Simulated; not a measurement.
# Atoms in AlClO

AlClO, orthorhombic, space group Pmmn (No. 59), with a = 3.139 Å, b = 3.638 Å and c = 8.297 Å. This is the relaxed structure, by PBEsol.

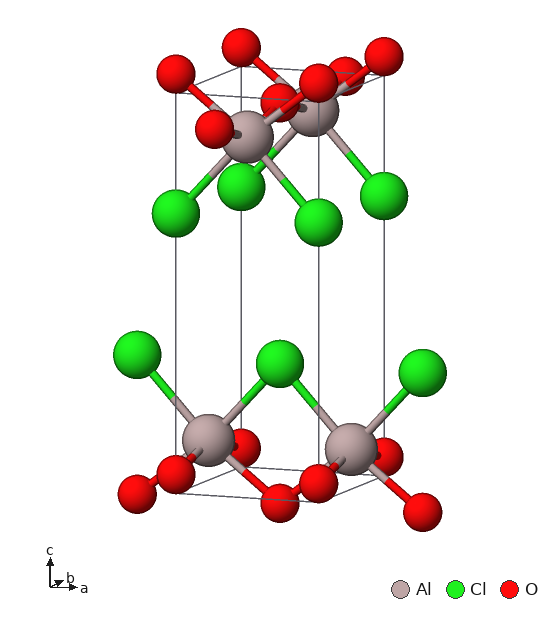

The frame is the conventional cell. Atoms beyond the cell are drawn where they complete the neighbours of those inside.

## Exercises

1. How many Cl or O atoms surround each Al, and how far away?
2. And seen from Cl: to which atoms is it bound?

## Answers

1. Four O and two Cl, four at 1.87–1.98 Å and two at 2.30 Å.
2. To two Al.

The run (cell relaxation, PBEsol, AlClO, 6 atoms, k-mesh 8×8×4, cutoff 420 eV) took 56 s on 4 threads of Arm Neoverse V1, shared host.
